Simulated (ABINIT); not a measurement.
# Optical-spectrum calculation, with input and output: ZrS (part 1 of 2)

System: ZrS (Fm-3m, 2 atoms in the cell).
Method: Kohn-Sham DFT of a periodic cell, LDA, PseudoDojo NC SR LDA v0.4.1 standard, no spin polarisation (ABINIT 10.8.3).

The structure derives from an entry of the Crystallography Open Database.

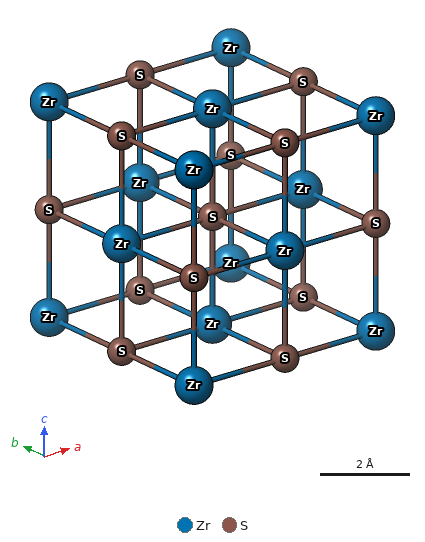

*The structure (ball-and-stick view of the cell 4 times as large as that of the calculation, set on its symmetry axes, seen at an oblique angle). An atom can appear more than once, as a periodic image.*

Near neighbours in the periodic cell (some may lie outside the picture): Zr has 6 S at 2.62 Å; S has 6 Zr at 2.62 Å.

### Input file
```
# Datasets
ndtset 3

# Pseudopotentials
pp_dirpath "./"
pseudos "Zr.upf, S.upf"

# Structure
acell 3.7123106012 3.7123106012 3.7123106012 Angstrom
rprim
     0.0000000000     0.7071067812     0.7071067812
     0.7071067812     0.0000000000     0.7071067812
     0.7071067812     0.7071067812     0.0000000000
ntypat 2
znucl 40 16
natom 2
typat 1 2
xred
            0.0            0.0            0.0
            1/2            1/2            1/2

# Plane-wave basis
ecut 26.0

# k points
ngkpt 6 6 6
nshiftk 4
shiftk
     0.5000000000     0.5000000000     0.5000000000
     0.5000000000     0.0000000000     0.0000000000
     0.0000000000     0.5000000000     0.0000000000
     0.0000000000     0.0000000000     0.5000000000
istwfk *1

# Exchange and correlation
ixc 7

# Bands and occupations
occopt 3
tsmear 0.00183747

# SCF cycle
nstep 80

# Output
iomode 3
prteig 0
prtebands 0

# Dataset 1: ground state
nband1 13
tolvrs1 1.0e-12
prtden1 1
prtwf1 0
kptopt1 1

# Dataset 2: empty bands at fixed density
iscf2 -3
getden2 1
nband2 21
nbdbuf2 4
tolwfr2 1.0e-12
nstep2 120
prtden2 0
kptopt2 1

# Dataset 3: wave functions and velocity matrix elements in the full zone
optdriver3 8
wfk_task3 "wfk_optics_fullbz"
getwfk3 2
nband3 17
kptopt3 1
prtevk3 1
inclvkb3 2
```

### File optic.abi
```
&FILES
 ddkfile_1 = 'runo_DS3_1_EVK.nc',
 ddkfile_2 = 'runo_DS3_2_EVK.nc',
 ddkfile_3 = 'runo_DS3_3_EVK.nc',
 wfkfile = 'runo_DS3_WFK.nc'
/
&PARAMETERS
 broadening = 0.001837,
 domega = 0.002,
 maxomega = 0.8,
 scissor = 0.000000,
 tolerance = 0.002
/
&COMPUTATIONS
 num_lin_comp = 1,
 lin_comp = 11,
 num_nonlin_comp = 0
/
```

Launch command:
```bash
abinit run.abi > log 2>&1
optic optic.abi > optic.log 2>&1
```

### The program's output
```
.Version 10.8.3 of ABINIT
 DATASET    1 : space group Fm -3 m (#225); Bravais cF (face-center cubic)
================================================================================
 Values of the parameters that define the memory need for DATASET  1.
     intxc =       0    ionmov =       0      iscf =       7    lmnmax =       6
     lnmax =       6     mgfft =      36  mpssoang =       3    mqgrid =    3001
     natom =       2  nloc_mem =       1    nspden =       1   nspinor =       1
    nsppol =       1      nsym =      48    n1xccc =    2501    ntypat =       2
    occopt =       3   xclevel =       1
       mpw =        1560          nfft =       46656          nkpt =          28
================================================================================
================================================================================

 DATASET    2 : space group Fm -3 m (#225); Bravais cF (face-center cubic)
================================================================================
 Values of the parameters that define the memory need for DATASET  2.
     intxc =       0    ionmov =       0      iscf =      -3    lmnmax =       6
     lnmax =       6     mgfft =      36  mpssoang =       3    mqgrid =    3001
     natom =       2  nloc_mem =       1    nspden =       1   nspinor =       1
    nsppol =       1      nsym =      48    n1xccc =    2501    ntypat =       2
    occopt =       3   xclevel =       1
       mpw =        1560          nfft =       46656          nkpt =          28
================================================================================
================================================================================

 DATASET    3 : space group Fm -3 m (#225); Bravais cF (face-center cubic)
================================================================================
 Values of the parameters that define the memory need for DATASET  3.
     intxc =       0    ionmov =       0      iscf =       7    lmnmax =       6
     lnmax =       6     mgfft =      36  mpssoang =       3    mqgrid =    3001
     natom =       2  nloc_mem =       1    nspden =       1   nspinor =       1
    nsppol =       1      nsym =      48    n1xccc =    2501    ntypat =       2
    occopt =       3   xclevel =       1
       mpw =        1560          nfft =       46656          nkpt =          28
================================================================================
================================================================================

--------------------------------------------------------------------------------
------------- Echo of variables that govern the present computation ------------
--------------------------------------------------------------------------------
 -outvars: echo values of preprocessed input variables --------
            acell      7.0152503306E+00  7.0152503306E+00  7.0152503306E+00 Bohr
              amu      9.12240000E+01  3.20660000E+01
             ecut      2.60000000E+01 Hartree
           getden1          0
           getden2          1
           getden3          0
           getwfk1          0
           getwfk2          0
           getwfk3          2
             iscf1          7
             iscf2         -3
             iscf3          7
              ixc           7
           jdtset        1    2    3
         kptrlatt        6   -6    6     -6    6    6     -6   -6    6
          kptrlen      5.95263730E+01
            natom           2
            nband1         13
            nband2         21
            nband3         17
           nbdbuf1          0
           nbdbuf2          4
           nbdbuf3          0
           ndtset           3
            ngfft          36      36      36
             nkpt          28
            nstep1         80
            nstep2        120
            nstep3         80
             nsym          48
           ntypat           2
           occopt           3
        optdriver1          0
        optdriver2          0
        optdriver3          8
           prtden1          1
           prtden2          0
           prtden3          1
        prtebands           0
           prteig           0
           prtevk1          0
           prtevk2          0
           prtevk3          1
            prtwf1          0
            prtwf2          1
            prtwf3          1
            rprim      0.0000000000E+00  7.0710678120E-01  7.0710678120E-01
                       7.0710678120E-01  0.0000000000E+00  7.0710678120E-01
                       7.0710678120E-01  7.0710678120E-01  0.0000000000E+00
           shiftk      5.00000000E-01  5.00000000E-01  5.00000000E-01
          spgroup         225
           tolvrs1     1.00000000E-12
           tolvrs2     0.00000000E+00
           tolvrs3     0.00000000E+00
           tolwfr1     0.00000000E+00
           tolwfr2     1.00000000E-12
           tolwfr3     0.00000000E+00
           tsmear      1.83747000E-03 Hartree
            typat      1  2
         wfk_task1          0
         wfk_task2          0
         wfk_task3          7
           xangst      0.0000000000E+00  0.0000000000E+00  0.0000000000E+00
                       2.6250000000E+00  2.6250000000E+00  2.6250000000E+00
            xcart      0.0000000000E+00  0.0000000000E+00  0.0000000000E+00
                       4.9605310806E+00  4.9605310806E+00  4.9605310806E+00
             xred      0.0000000000E+00  0.0000000000E+00  0.0000000000E+00
                       5.0000000000E-01  5.0000000000E-01  5.0000000000E-01
            znucl       40.00000   16.00000

================================================================================

 chkinp: Checking input parameters for consistency, jdtset=   1.

 chkinp: Checking input parameters for consistency, jdtset=   2.

 chkinp: Checking input parameters for consistency, jdtset=   3.

================================================================================
== DATASET  1 ==================================================================

--- !DatasetInfo
iteration_state: {dtset: 1, }
dimensions: {natom: 2, nkpt: 28, mband: 13, nsppol: 1, nspinor: 1, nspden: 1, mpw: 1560, }
cutoff_energies: {ecut:  26.0, pawecutdg:  -1.0, }
electrons: {nelect:   1.80000000E+01, charge:   0.00000000E+00, occopt:   3.00000000E+00, tsmear:   1.83747000E-03, }
meta: {optdriver: 0, ionmov: 0, optcell: 0, iscf: 7, paral_kgb: 0, }
...

 Exchange-correlation functional for the present dataset will be:
  LDA: Perdew-Wang 92 LSD fit to Ceperley-Alder data - ixc=7
  J.P.Perdew and Y.Wang, PRB 45, 13244 (1992)

 Real(R)+Recip(G) space primitive vectors, cartesian coordinates (Bohr,Bohr^-1):
 R(1)=  0.0000000  4.9605311  4.9605311  G(1)= -0.1007957  0.1007957  0.1007957
 R(2)=  4.9605311  0.0000000  4.9605311  G(2)=  0.1007957 -0.1007957  0.1007957
 R(3)=  4.9605311  4.9605311  0.0000000  G(3)=  0.1007957  0.1007957 -0.1007957
 Unit cell volume ucvol=  2.4412627E+02 bohr^3
 Angles (23,13,12)=  6.00000000E+01  6.00000000E+01  6.00000000E+01 degrees

 getcut: wavevector=  0.0000  0.0000  0.0000  ngfft=  36  36  36
         ecut(hartree)=     26.000   => boxcut(ratio)=   2.23567

 getcut : COMMENT -
  Note that boxcut > 2.2 ; recall that boxcut=Gcut(box)/Gcut(sphere) = 2
  is sufficient for exact treatment of convolution.
  Such a large boxcut is a waste : you could raise ecut
  e.g. ecut=   32.488407 Hartrees makes boxcut=2

--- Pseudopotential description ------------------------------------------------
- pspini: atom type   1  psp file is ./Zr.upf
  40.00000  12.00000  180309                  znucl, zion, pspdat
12 -1012 2 -1 1584                            pspcod,pspxc,lmax,lloc,mmax
     nproj     2     2     2

- pspini: atom type   2  psp file is ./S.upf
  16.00000   6.00000  180309                  znucl, zion, pspdat
12 -1012 2 -1 1132                            pspcod,pspxc,lmax,lloc,mmax
     nproj     2     2     2

   4.95389241E+02                                ecore*ucvol(ha*bohr**3)
--------------------------------------------------------------------------------

================================================================================

--- !BeginCycle
iteration_state: {dtset: 1, }
solver: {iscf: 7, nstep: 80, nline: 4, wfoptalg: 0, }
tolerances: {tolvrs: 1.00E-12, }
...

     iter   Etot(hartree)      deltaE(h)  residm     vres2
 ETOT  1  -61.821818708000    -6.182E+01 8.710E-02 6.466E+01
 ETOT  2  -61.848540033369    -2.672E-02 2.041E-02 3.812E+01
 ETOT  3  -61.855788854912    -7.249E-03 2.739E-03 1.956E-02
 ETOT  4  -61.855798307642    -9.453E-06 1.061E-03 6.145E-04
 ETOT  5  -61.855798444566    -1.369E-07 1.636E-03 7.770E-05
 ETOT  6  -61.855798460041    -1.548E-08 4.078E-03 1.609E-08
 ETOT  7  -61.855798460160    -1.187E-10 7.088E-04 4.893E-09
 ETOT  8  -61.855798460169    -9.358E-12 2.104E-03 2.771E-10
 ETOT  9  -61.855798460171    -1.641E-12 2.405E-04 1.752E-11
 ETOT 10  -61.855798460172    -6.537E-13 5.543E-04 1.550E-13

 At SCF step   10       vres2   =  1.55E-13 < tolvrs=  1.00E-12 =>converged.

 Cartesian components of stress tensor (hartree/bohr^3)
  sigma(1 1)=  3.47919014E-04  sigma(3 2)=  0.00000000E+00
  sigma(2 2)=  3.47919014E-04  sigma(3 1)=  0.00000000E+00
  sigma(3 3)=  3.47919014E-04  sigma(2 1)=  0.00000000E+00
```

The ABINIT run behind this (2 atoms in its input) took 48 s of wall time on one thread of Intel Xeon 6975P-C (Granite Rapids). The host was shared with other jobs, which can slow a run.
